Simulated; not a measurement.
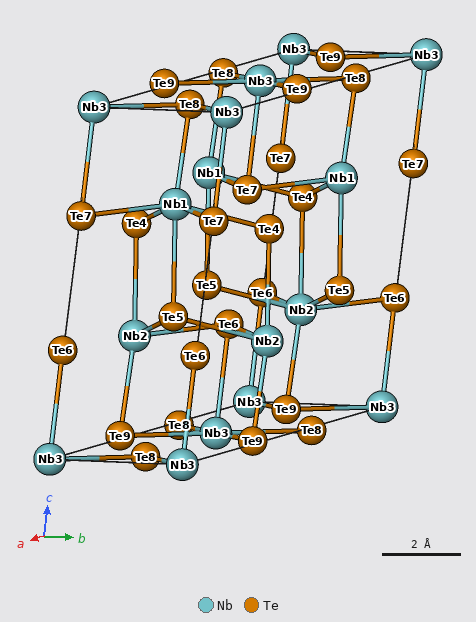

**Figure 1.** The structure as given in the input (ball-and-stick view of the cell 2 times as large as that of the calculation, set on its symmetry axes, seen slightly off an axis; atoms are numbered from 1 in the order of the input). An atom can appear more than once, as a periodic image. Near neighbours in the periodic cell (some may lie outside the picture): Nb has 6 Te at 2.69 to 2.90 Å; Te has 3 Nb at 2.69 to 2.90 Å.

# Run report: NbTe2, geometry relaxation (part 1 of 3)

- system: NbTe2 (C2/m, 9 atoms in the cell)
- method: DFT LDA, scalar-relativistic, plane waves, PAW, no spin polarisation

The structure derives from an entry of the Crystallography Open Database. Figures and captions count atoms from 1; the log counts them from 0 in places.

## What the program printed
```
basis.fft_grid_basis auto: the FFT boxes are laid along the combinations [[1, -1, 0], [0, 1, 0], [0, 0, 1]] of the cell's own vectors, 3.642, 7.590 and 9.375 Å long. The dense box has 25×54×64 points. Along the cell's own vectors, as sized, it would have 54×54×64, 2.16 times as many. Of the 4 symmetry operations that the crystal satisfies within crystal.symmetry.tolerance (time reversal apart; of a slab, those that keep its plane) the dense box along the cell's own vectors carries 4, and the one as laid loses 2 of those. basis.fft_grid_basis: typed keeps the cell's own vectors: state it where this run's energies or levels are differenced outside the engine with another run's, or held beside a run that keeps those vectors. Those combinations have planes normal to reciprocal vector 3, as the cell's own vectors have. Each planar average written beside output.write_density, output.write_potential has a row for each plane of the box: 64. The volumetric files lie along those combinations, not along the cell's own vectors: a cube or XSF file states them, and fields.json those of NumPy files.
Engine: dft, aarch64-unknown-linux-gnu
Pseudopotentials: kind: paw
Pseudopotential: Nb, paw, valence charge 13, recommended cutoff 420 eV (normal), Nb.paw
Pseudopotential: Te, paw, valence charge 16, recommended cutoff 420 eV (normal), Te.paw
Functional definition: SPW92
  exchange = slater_x
  correlation = pw_c
Crystal: 9 atoms, lattice volume = 235.779 Å³
Basis set: ecut = 420 eV, 4611 PW (Γ), FFT grids on a1−a2, a2, a3
Bands: 81, of which v1, the nominal top of the filled ones, is band 68 counted from 1 (67 counted from 0)
Symmetry: 4 space group operations
Space group: C2/m (ITA 12), of the structure as read, at distance tolerance 6.2e-5 Å
k-points: 117 of 400
Non-local potential: Nb, projectors of the file, l = 0: 3, l = 1: 2, l = 2: 2, l = 3: 1
Non-local potential: Te, projectors of the file, l = 0: 2, l = 1: 2, l = 2: 2, l = 3: 2
PAW form: soft (Blöchl's): semilocal exchange-correlation on the pseudo side does not see the compensation charge
PAW frozen core: Nb, regenerated for the run's functional, and the local potential with it (the file was generated under x = pbe(κ = 0.804, μ = 0.2195149727645171), c = pbe(β = 0.06672455060314922))
PAW frozen core: Te, regenerated for the run's functional, and the local potential with it (the file was generated under x = pbe(κ = 0.804, μ = 0.2195149727645171), c = pbe(β = 0.06672455060314922))
PAW one-centre angular grid: Nb, 590 points (default); XC on 64 Gauss nodes
PAW one-centre angular grid: Te, 590 points (default); XC on 64 Gauss nodes
Initial density: superposition of atomic densities (neutral atoms: chi_scale 0, normalization atom), corrected by the library's trained network
Initial wavefunctions: pseudopotential atomic-orbital guess
Functional: x = slater, c = lda
SCF iter   1: F=—  HF=-54295.261537 eV  |F-HF|=—  |Δ(HF+E_count)|=         —  Δρ=6.35e-3  dr2=5.17e-2  ethr=1.77e-3  ⟨swp⟩=6.6  Hψ=37579  notcnv=0
preconditioner: auto → LDOS  [metal: Δε(μ)=0.008 eV  Ē_g=6.876 eV  σ=0.100 eV  W_gap=0.05  n_scr=64 (ndim 8)  ℏωp=17.3 eV  f_vac=0.011  D(μ)=3.64/eV (n_scr^D=12)  β→1.0]
SCF iter   2: F=—  HF=-54295.252067 eV  |F-HF|=—  |Δ(HF+E_count)|=   9.47e-3  Δρ=2.19e-3  dr2=1.82e-2  ethr=3.83e-5  ⟨swp⟩=2.0  Hψ=19070  notcnv=0  defer=48
preconditioner: auto → Kerker (q_TF=auto, 2.486 Å⁻¹)  [metal: Δε(μ)=0.009 eV  Ē_g=6.872 eV  σ=0.100 eV  W_gap=0.05  n_scr=64 (ndim 8)  ℏωp=17.3 eV  f_vac=0.009  D(μ)=3.69/eV (n_scr^D=12)  β→0.5]
SCF iter   3: F=—  HF=-54295.246313 eV  |F-HF|=—  |Δ(HF+E_count)|=   5.75e-3  Δρ=8.11e-4  dr2=1.62e-3  ethr=1.35e-5  ⟨swp⟩=2.3  Hψ=14312  notcnv=0  defer=48
SCF iter   4: F=—  HF=-54295.246202 eV  |F-HF|=—  |Δ(HF+E_count)|=   1.12e-4  Δρ=2.93e-4  dr2=3.11e-4  ethr=1.20e-6  ⟨swp⟩=1.5  Hψ=9045  notcnv=0  defer=48
SCF iter   5: F=—  HF=-54295.246168 eV  |F-HF|=—  |Δ(HF+E_count)|=   3.42e-5  Δρ=7.16e-5  dr2=2.23e-5  ethr=2.31e-7  ⟨swp⟩=2.0  Hψ=10809  notcnv=0  defer=48
SCF iter   6: F=—  HF=-54295.246233 eV  |F-HF|=—  |Δ(HF+E_count)|=   6.57e-5  Δρ=1.48e-5  dr2=1.26e-6  ethr=1.65e-8  ⟨swp⟩=2.0  Hψ=11962  notcnv=0  defer=46
SCF iter   7: F=—  HF=-54295.246233 eV  |F-HF|=—  |Δ(HF+E_count)|=   2.27e-7  Δρ=4.99e-6  dr2=1.82e-7  ethr=9.35e-10  ⟨swp⟩=2.6  Hψ=14821  notcnv=0  defer=46
SCF iter   8: F=-54295.246233 eV  HF=-54295.246233 eV  |F-HF|=1.86e-8  |Δ(HF+E_count)|=   3.56e-8  Δρ=1.72e-6  dr2=2.79e-8  ethr=7.41e-11  ⟨swp⟩=14.1  Hψ=66388  notcnv=0
SCF 1 converged in 8 iterations: F = -54295.246233 eV  dr2 = 2.79e-8
  greatest PAW one-centre occupation: 0.999 electrons in one spin orbital (limit 2), on the Te atom at site 8 (counted from 0), in its partial waves of l = 2
relax step   1: F+E_penalty+E_count = -54295.24623303 eV  Δ(F+E_penalty+E_count) = +0.000e0 eV  max|allowed force component| = 4.025e-1 eV/Å  Δτ_max = 0.0000 Å  P = -3.979 GPa  Ω = 235.779 Å³  (8 SCF iters, dr2 threshold 1.00e-7 eV, accepted)
Crystal: 9 atoms, lattice volume = 205.516 Å³
Basis set: ecut = 420 eV, 4021 PW (Γ), FFT grids on a1−a2, a2, a3
Initial density: handed on by an earlier stage of this run
Initial wavefunctions: those handed on with the density
SCF iter   1: F=—  HF=-54295.579439 eV  |F-HF|=—  |Δ(HF+E_count)|=         —  Δρ=2.23e-2  dr2=5.67e0  ethr=3.10e-3  ⟨swp⟩=7.4  Hψ=37484  notcnv=0  defer=4
preconditioner: auto → Kerker (q_TF=auto, 2.544 Å⁻¹)  [metal: Δε(μ)=0.009 eV  Ē_g=7.396 eV  σ=0.100 eV  W_gap=0.05  n_scr=60 (ndim 8)  ℏωp=18.5 eV  f_vac=0.000  D(μ)=3.64/eV (n_scr^D=14)]
SCF iter   2: F=—  HF=-54295.193182 eV  |F-HF|=—  |Δ(HF+E_count)|=   3.86e-1  Δρ=1.25e-2  dr2=2.17e0  ethr=3.10e-3  ⟨swp⟩=1.7  Hψ=11326  notcnv=0  defer=418
SCF iter   3: F=—  HF=-54294.955356 eV  |F-HF|=—  |Δ(HF+E_count)|=   2.38e-1  Δρ=2.09e-3  dr2=4.62e-2  ethr=1.61e-3  ⟨swp⟩=2.0  Hψ=11445  notcnv=0  defer=597
SCF iter   4: F=—  HF=-54294.949881 eV  |F-HF|=—  |Δ(HF+E_count)|=   5.47e-3  Δρ=7.61e-4  dr2=3.01e-3  ethr=3.42e-5  ⟨swp⟩=2.0  Hψ=11594  notcnv=0  defer=597
SCF iter   5: F=—  HF=-54294.949300 eV  |F-HF|=—  |Δ(HF+E_count)|=   5.82e-4  Δρ=2.49e-4  dr2=3.58e-4  ethr=2.23e-6  ⟨swp⟩=2.0  Hψ=11167  notcnv=0  defer=597
SCF iter   6: F=—  HF=-54294.949303 eV  |F-HF|=—  |Δ(HF+E_count)|=   3.63e-6  Δρ=6.36e-5  dr2=2.58e-5  ethr=2.65e-7  ⟨swp⟩=2.0  Hψ=11674  notcnv=0  defer=597
SCF iter   7: F=—  HF=-54294.949299 eV  |F-HF|=—  |Δ(HF+E_count)|=   3.80e-6  Δρ=2.08e-5  dr2=3.47e-6  ethr=1.91e-8  ⟨swp⟩=2.0  Hψ=11066  notcnv=0  defer=597
SCF iter   8: F=-54294.949298 eV  HF=-54294.949299 eV  |F-HF|=3.93e-7  |Δ(HF+E_count)|=   5.48e-7  Δρ=7.50e-6  dr2=4.77e-7  ethr=6.67e-10  ⟨swp⟩=17.2  Hψ=73919  notcnv=0
SCF 2 converged in 8 iterations: F = -54294.949298 eV  dr2 = 4.77e-7
  greatest PAW one-centre occupation: 1.000 electrons in one spin orbital (limit 2), on the Te atom at site 8 (counted from 0), in its partial waves of l = 2
relax step   2: F+E_penalty+E_count = -54294.94929841 eV  Δ(F+E_penalty+E_count) = +2.969e-1 eV  max|allowed force component| = 9.111e-1 eV/Å  Δτ_max = 0.1182 Å  P = +8.064 GPa  Ω = 205.516 Å³  energy of the carried Pulay correction = +6.888e-3 eV  (8 SCF iters, dr2 threshold 9.00e-7 eV, rejected (line search))
Crystal: 9 atoms, lattice volume = 224.641 Å³
Basis set: ecut = 420 eV, 4377 PW (Γ), FFT grids on a1−a2, a2, a3
iter 1 solved again at ethr=2.33e-3 eV; its pass at ethr=3.10e-3 eV (dr2=3.15e0 eV) is discarded
SCF iter   1: F=—  HF=-54295.762693 eV  |F-HF|=—  |Δ(HF+E_count)|=         —  Δρ=1.58e-2  dr2=3.17e0  ethr=2.33e-3  ⟨swp⟩=1.0  Hψ=41809  notcnv=0
preconditioner: auto → Kerker (q_TF=auto, 2.506 Å⁻¹)  [metal: Δε(μ)=0.004 eV  Ē_g=7.231 eV  σ=0.100 eV  W_gap=0.02  n_scr=64 (ndim 8)  ℏωp=17.7 eV  f_vac=0.009  D(μ)=3.49/eV (n_scr^D=12)]
SCF iter   2: F=—  HF=-54295.536818 eV  |F-HF|=—  |Δ(HF+E_count)|=   2.26e-1  Δρ=8.84e-3  dr2=1.19e0  ethr=2.33e-3  ⟨swp⟩=2.0  Hψ=10059  notcnv=0
SCF iter   3: F=—  HF=-54295.406580 eV  |F-HF|=—  |Δ(HF+E_count)|=   1.30e-1  Δρ=1.78e-3  dr2=2.20e-2  ethr=8.85e-4  ⟨swp⟩=2.8  Hψ=11944  notcnv=0
SCF iter   4: F=—  HF=-54295.404595 eV  |F-HF|=—  |Δ(HF+E_count)|=   1.99e-3  Δρ=6.16e-4  dr2=2.56e-3  ethr=1.63e-5  ⟨swp⟩=2.0  Hψ=12865  notcnv=0  defer=1
SCF iter   5: F=—  HF=-54295.404106 eV  |F-HF|=—  |Δ(HF+E_count)|=   4.89e-4  Δρ=2.31e-4  dr2=4.26e-4  ethr=1.90e-6  ⟨swp⟩=2.7  Hψ=15441  notcnv=0  defer=1
SCF iter   6: F=—  HF=-54295.404042 eV  |F-HF|=—  |Δ(HF+E_count)|=   6.37e-5  Δρ=7.40e-5  dr2=3.47e-5  ethr=3.15e-7  ⟨swp⟩=2.0  Hψ=11222  notcnv=0  defer=1
SCF iter   7: F=—  HF=-54295.404036 eV  |F-HF|=—  |Δ(HF+E_count)|=   5.85e-6  Δρ=2.43e-5  dr2=4.38e-6  ethr=2.57e-8  ⟨swp⟩=2.0  Hψ=11645  notcnv=0  defer=1
SCF iter   8: F=—  HF=-54295.404106 eV  |F-HF|=—  |Δ(HF+E_count)|=   6.98e-5  Δρ=6.81e-6  dr2=4.25e-7  ethr=3.24e-9  ⟨swp⟩=2.1  Hψ=11679  notcnv=0  defer=1
SCF iter   9: F=—  HF=-54295.404106 eV  |F-HF|=—  |Δ(HF+E_count)|=   8.34e-8  Δρ=2.67e-6  dr2=5.99e-8  ethr=3.15e-10  ⟨swp⟩=2.4  Hψ=14258  notcnv=0  defer=1
SCF iter  10: F=—  HF=-54295.404106 eV  |F-HF|=—  |Δ(HF+E_count)|=   1.25e-8  Δρ=1.02e-6  dr2=1.02e-8  ethr=4.43e-11  ⟨swp⟩=2.9  Hψ=16760  notcnv=0  defer=1
SCF iter  11: F=—  HF=-54295.404106 eV  |F-HF|=—  |Δ(HF+E_count)|=   1.86e-9  Δρ=3.64e-7  dr2=1.17e-9  ethr=7.56e-12  ⟨swp⟩=2.0  Hψ=11083  notcnv=0  defer=1
SCF iter  12: F=—  HF=-54295.404106 eV  |F-HF|=—  |Δ(HF+E_count)|=  1.89e-10  Δρ=1.32e-7  dr2=1.10e-10  ethr=1.00e-12  ⟨swp⟩=2.0  Hψ=11203  notcnv=0  defer=1
SCF iter  13: F=-54295.404106 eV  HF=-54295.404106 eV  |F-HF|=1.46e-11  |Δ(HF+E_count)|=  7.28e-12  Δρ=3.84e-8  dr2=8.05e-12  ethr=1.00e-12  ⟨swp⟩=10.2  Hψ=47399  notcnv=0
SCF 3 converged in 13 iterations: F = -54295.404106 eV  dr2 = 8.05e-12
relax step   3: F+E_penalty+E_count = -54295.40410605 eV  Δ(F+E_penalty+E_count) = -1.579e-1 eV  max|allowed force component| = 6.976e-2 eV/Å  Δτ_max = 0.0370 Å  P = -0.691 GPa  Ω = 224.641 Å³  energy of the carried Pulay correction = +2.429e-3 eV  (13 SCF iters, accepted)
Crystal: 9 atoms, lattice volume = 223.921 Å³
Basis set: ecut = 420 eV, 4367 PW (Γ), FFT grids on a1−a2, a2, a3
iter 1 solved again at ethr=2.31e-5 eV; its pass at ethr=3.10e-3 eV (dr2=3.12e-2 eV) is discarded
SCF iter   1: F=—  HF=-54295.406545 eV  |F-HF|=—  |Δ(HF+E_count)|=         —  Δρ=3.36e-3  dr2=3.12e-2  ethr=2.31e-5  ⟨swp⟩=1.1  Hψ=40264  notcnv=0
preconditioner: auto → Kerker (q_TF=auto, 2.508 Å⁻¹)  [metal: Δε(μ)=0.014 eV  Ē_g=7.107 eV  σ=0.100 eV  W_gap=0.08  n_scr=64 (ndim 8)  ℏωp=17.7 eV  f_vac=0.005  D(μ)=3.29/eV (n_scr^D=12)]
SCF iter   2: F=—  HF=-54295.401644 eV  |F-HF|=—  |Δ(HF+E_count)|=   4.90e-3  Δρ=1.89e-3  dr2=1.29e-2  ethr=2.31e-5  ⟨swp⟩=1.0  Hψ=9477  notcnv=0
SCF iter   3: F=—  HF=-54295.398776 eV  |F-HF|=—  |Δ(HF+E_count)|=   2.87e-3  Δρ=3.06e-4  dr2=1.39e-3  ethr=9.56e-6  ⟨swp⟩=2.3  Hψ=12136  notcnv=0
SCF iter   4: F=—  HF=-54295.398532 eV  |F-HF|=—  |Δ(HF+E_count)|=   2.44e-4  Δρ=1.58e-4  dr2=2.89e-4  ethr=1.03e-6  ⟨swp⟩=1.8  Hψ=10864  notcnv=0
SCF iter   5: F=—  HF=-54295.398547 eV  |F-HF|=—  |Δ(HF+E_count)|=   1.47e-5  Δρ=4.95e-5  dr2=1.84e-5  ethr=2.14e-7  ⟨swp⟩=2.0  Hψ=11483  notcnv=0
SCF iter   6: F=—  HF=-54295.398544 eV  |F-HF|=—  |Δ(HF+E_count)|=   3.30e-6  Δρ=1.68e-5  dr2=1.89e-6  ethr=1.36e-8  ⟨swp⟩=2.0  Hψ=12240  notcnv=0
SCF iter   7: F=-54295.398543 eV  HF=-54295.398543 eV  |F-HF|=1.33e-7  |Δ(HF+E_count)|=   3.07e-7  Δρ=5.50e-6  dr2=1.91e-7  ethr=6.67e-10  ⟨swp⟩=12.0  Hψ=70773  notcnv=0
SCF 4 converged in 7 iterations: F = -54295.398543 eV  dr2 = 1.91e-7
relax step   4: F+E_penalty+E_count = -54295.39854314 eV  Δ(F+E_penalty+E_count) = +5.563e-3 eV  max|allowed force component| = 1.085e-1 eV/Å  Δτ_max = 0.0459 Å  P = -0.500 GPa  Ω = 223.921 Å³  energy of the carried Pulay correction = +2.590e-3 eV  (7 SCF iters, dr2 threshold 9.00e-7 eV, rejected (line search))
Crystal: 9 atoms, lattice volume = 222.580 Å³
Basis set: ecut = 420 eV, 4337 PW (Γ), FFT grids on a1−a2, a2, a3
iter 1 solved again at ethr=2.50e-5 eV; its pass at ethr=3.10e-3 eV (dr2=3.38e-2 eV) is discarded
SCF iter   1: F=—  HF=-54295.417520 eV  |F-HF|=—  |Δ(HF+E_count)|=         —  Δρ=3.00e-3  dr2=3.46e-2  ethr=2.50e-5  ⟨swp⟩=1.0  Hψ=40607  notcnv=0
preconditioner: auto → Kerker (q_TF=auto, 2.510 Å⁻¹)  [metal: Δε(μ)=0.002 eV  Ē_g=7.133 eV  σ=0.100 eV  W_gap=0.01  n_scr=64 (ndim 8)  ℏωp=17.8 eV  f_vac=0.005  D(μ)=3.45/eV (n_scr^D=12)]
SCF iter   2: F=—  HF=-54295.413163 eV  |F-HF|=—  |Δ(HF+E_count)|=   4.36e-3  Δρ=1.70e-3  dr2=1.48e-2  ethr=2.50e-5  ⟨swp⟩=1.0  Hψ=9477  notcnv=0
SCF iter   3: F=—  HF=-54295.410447 eV  |F-HF|=—  |Δ(HF+E_count)|=   2.72e-3  Δρ=2.78e-4  dr2=1.42e-3  ethr=1.10e-5  ⟨swp⟩=2.1  Hψ=11200  notcnv=0
SCF iter   4: F=—  HF=-54295.410226 eV  |F-HF|=—  |Δ(HF+E_count)|=   2.22e-4  Δρ=1.52e-4  dr2=2.79e-4  ethr=1.05e-6  ⟨swp⟩=1.7  Hψ=10574  notcnv=0
SCF iter   5: F=—  HF=-54295.410172 eV  |F-HF|=—  |Δ(HF+E_count)|=   5.37e-5  Δρ=4.69e-5  dr2=1.60e-5  ethr=2.06e-7  ⟨swp⟩=2.0  Hψ=11413  notcnv=0
SCF iter   6: F=—  HF=-54295.410174 eV  |F-HF|=—  |Δ(HF+E_count)|=   1.61e-6  Δρ=1.62e-5  dr2=1.33e-6  ethr=1.19e-8  ⟨swp⟩=2.0  Hψ=12271  notcnv=0
SCF iter   7: F=—  HF=-54295.410234 eV  |F-HF|=—  |Δ(HF+E_count)|=   6.06e-5  Δρ=5.02e-6  dr2=1.25e-7  ethr=9.83e-10  ⟨swp⟩=2.2  Hψ=14918  notcnv=0
SCF iter   8: F=—  HF=-54295.410234 eV  |F-HF|=—  |Δ(HF+E_count)|=   2.76e-8  Δρ=1.89e-6  dr2=1.24e-8  ethr=9.28e-11  ⟨swp⟩=2.1  Hψ=15941  notcnv=0
SCF iter   9: F=—  HF=-54295.410234 eV  |F-HF|=—  |Δ(HF+E_count)|=   2.99e-9  Δρ=5.48e-7  dr2=1.35e-9  ethr=9.21e-12  ⟨swp⟩=2.0  Hψ=16540  notcnv=0
SCF iter  10: F=—  HF=-54295.410234 eV  |F-HF|=—  |Δ(HF+E_count)|=  2.98e-10  Δρ=1.89e-7  dr2=1.56e-10  ethr=1.00e-12  ⟨swp⟩=2.1  Hψ=12709  notcnv=0
SCF iter  11: F=-54295.410234 eV  HF=-54295.410234 eV  |F-HF|=1.46e-11  |Δ(HF+E_count)|=  2.18e-11  Δρ=5.57e-8  dr2=1.39e-11  ethr=1.00e-12  ⟨swp⟩=7.1  Hψ=44519  notcnv=0
SCF 5 converged in 11 iterations: F = -54295.410234 eV  dr2 = 1.39e-11
relax step   5: F+E_penalty+E_count = -54295.41023424 eV  Δ(F+E_penalty+E_count) = -6.128e-3 eV  max|allowed force component| = 1.266e-2 eV/Å  Δτ_max = 0.0135 Å  P = +0.013 GPa  Ω = 222.580 Å³  energy of the carried Pulay correction = +2.892e-3 eV  (11 SCF iters, accepted)
Crystal: 9 atoms, lattice volume = 222.397 Å³
iter 1 solved again at ethr=2.45e-7 eV; its pass at ethr=3.10e-3 eV (dr2=3.31e-4 eV) is discarded
SCF iter   1: F=—  HF=-54295.410519 eV  |F-HF|=—  |Δ(HF+E_count)|=         —  Δρ=3.12e-4  dr2=2.91e-4  ethr=2.45e-7  ⟨swp⟩=3.0  Hψ=40201  notcnv=0
preconditioner: auto → Kerker (q_TF=auto, 2.510 Å⁻¹)  [metal: Δε(μ)=0.010 eV  Ē_g=7.142 eV  σ=0.100 eV  W_gap=0.06  n_scr=64 (ndim 8)  ℏωp=17.8 eV  f_vac=0.005  D(μ)=3.40/eV (n_scr^D=12)]
SCF iter   2: F=—  HF=-54295.410478 eV  |F-HF|=—  |Δ(HF+E_count)|=   4.10e-5  Δρ=1.70e-4  dr2=1.04e-4  ethr=2.15e-7  ⟨swp⟩=1.0  Hψ=9477  notcnv=0
SCF iter   3: F=—  HF=-54295.410459 eV  |F-HF|=—  |Δ(HF+E_count)|=   1.94e-5  Δρ=3.06e-5  dr2=8.21e-6  ethr=7.69e-8  ⟨swp⟩=2.3  Hψ=13353  notcnv=0
SCF iter   4: F=—  HF=-54295.410523 eV  |F-HF|=—  |Δ(HF+E_count)|=   6.44e-5  Δρ=1.28e-5  dr2=1.33e-6  ethr=6.08e-9  ⟨swp⟩=2.1  Hψ=12030  notcnv=0
SCF iter   5: F=—  HF=-54295.410523 eV  |F-HF|=—  |Δ(HF+E_count)|=   2.67e-7  Δρ=3.86e-6  dr2=1.18e-7  ethr=9.84e-10  ⟨swp⟩=2.0  Hψ=11405  notcnv=0
SCF iter   6: F=—  HF=-54295.410523 eV  |F-HF|=—  |Δ(HF+E_count)|=   2.20e-8  Δρ=1.28e-6  dr2=1.71e-8  ethr=8.74e-11  ⟨swp⟩=2.0  Hψ=12074  notcnv=0
SCF iter   7: F=-54295.410523 eV  HF=-54295.410523 eV  |F-HF|=1.68e-9  |Δ(HF+E_count)|=   2.86e-9  Δρ=4.51e-7  dr2=2.12e-9  ethr=1.24e-11  ⟨swp⟩=9.0  Hψ=54905  notcnv=0
SCF 6 converged in 7 iterations: F = -54295.410523 eV  dr2 = 2.12e-9
relax step   6: F+E_penalty+E_count = -54295.41052298 eV  Δ(F+E_penalty+E_count) = -2.887e-4 eV  max|allowed force component| = 3.697e-3 eV/Å  Δτ_max = 0.0059 Å  P = +0.011 GPa  Ω = 222.397 Å³  energy of the carried Pulay correction = +2.933e-3 eV  (7 SCF iters, dr2 threshold 1.67e-8 eV, accepted)
Initial wavefunctions: pseudopotential atomic-orbital guess (no wavefunctions were taken with the density)
iter 1 solved again at ethr=1.23e-7 eV; its pass at ethr=3.10e-3 eV (dr2=1.66e-4 eV) is discarded
SCF iter   1: F=—  HF=-54295.407682 eV  |F-HF|=—  |Δ(HF+E_count)|=         —  Δρ=6.14e-5  dr2=1.24e-6  ethr=1.23e-7  ⟨swp⟩=3.9  Hψ=61662  notcnv=0
preconditioner: auto → Kerker (q_TF=auto, 2.510 Å⁻¹)  [metal: Δε(μ)=0.009 eV  Ē_g=7.142 eV  σ=0.100 eV  W_gap=0.05  n_scr=64 (ndim 8)  ℏωp=17.8 eV  f_vac=0.005  D(μ)=3.40/eV (n_scr^D=12)]
SCF iter   2: F=—  HF=-54295.407667 eV  |F-HF|=—  |Δ(HF+E_count)|=   1.49e-5  Δρ=3.11e-5  dr2=3.42e-7  ethr=9.21e-10  ⟨swp⟩=2.0  Hψ=16965  notcnv=0
SCF iter   3: F=—  HF=-54295.407667 eV  |F-HF|=—  |Δ(HF+E_count)|=   2.18e-8  Δρ=6.62e-6  dr2=3.56e-8  ethr=2.53e-10  ⟨swp⟩=2.0  Hψ=14742  notcnv=0
SCF iter   4: F=—  HF=-54295.407667 eV  |F-HF|=—  |Δ(HF+E_count)|=   6.74e-9  Δρ=6.10e-7  dr2=1.86e-9  ethr=2.64e-11  ⟨swp⟩=2.0  Hψ=12400  notcnv=0
SCF iter   5: F=—  HF=-54295.407667 eV  |F-HF|=—  |Δ(HF+E_count)|=  5.31e-10  Δρ=1.43e-7  dr2=2.02e-10  ethr=1.38e-12  ⟨swp⟩=3.0  Hψ=17739  notcnv=0
SCF iter   6: F=-54295.407667 eV  HF=-54295.407667 eV  |F-HF|=1.46e-11  |Δ(HF+E_count)|=  4.37e-11  Δρ=6.49e-8  dr2=3.20e-11  ethr=1.00e-12  ⟨swp⟩=7.4  Hψ=43975  notcnv=0
SCF 7 converged in 6 iterations: F = -54295.407667 eV  dr2 = 3.20e-11
relax step   7: F+E_penalty+E_count = -54295.40766747 eV  Δ(F+E_penalty+E_count) = +2.856e-3 eV  max|allowed force component| = 3.778e-3 eV/Å  Δτ_max = 0.0000 Å  P = +0.008 GPa  Ω = 222.397 Å³  stress off target by 1.27e-2 GPa  SCF on the basis re-selected at this cell (its energy is not comparable with the rows above)  (6 SCF iters)
```

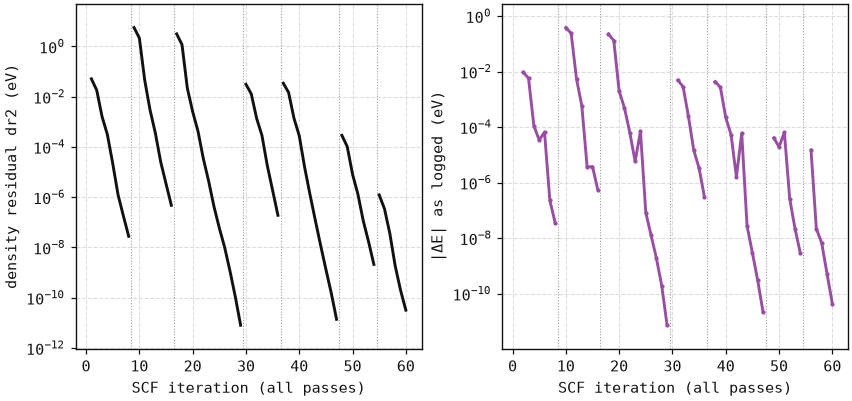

**Figure 2.** Convergence of the self-consistent field: density residual dr2 and size of the energy change against the SCF iteration. The dotted lines part the SCF passes of the relaxation: geometry steps, rejected trials and re-solves on a re-selected basis. The 7 passes take 6 to 13 iterations each, 60 in all.

Cost: the LDA cell relaxation behind this (9 atoms in its input) took 2.5 min on 8 threads of Arm Neoverse V1, with a peak memory of 2 GiB. The command was `dft run input.yaml --threads 8 --pin off --max-ram 22528MiB --backend cpu --events-out ev --progress --plain --runs-dir out`. The host was shared, and the program was a development build.
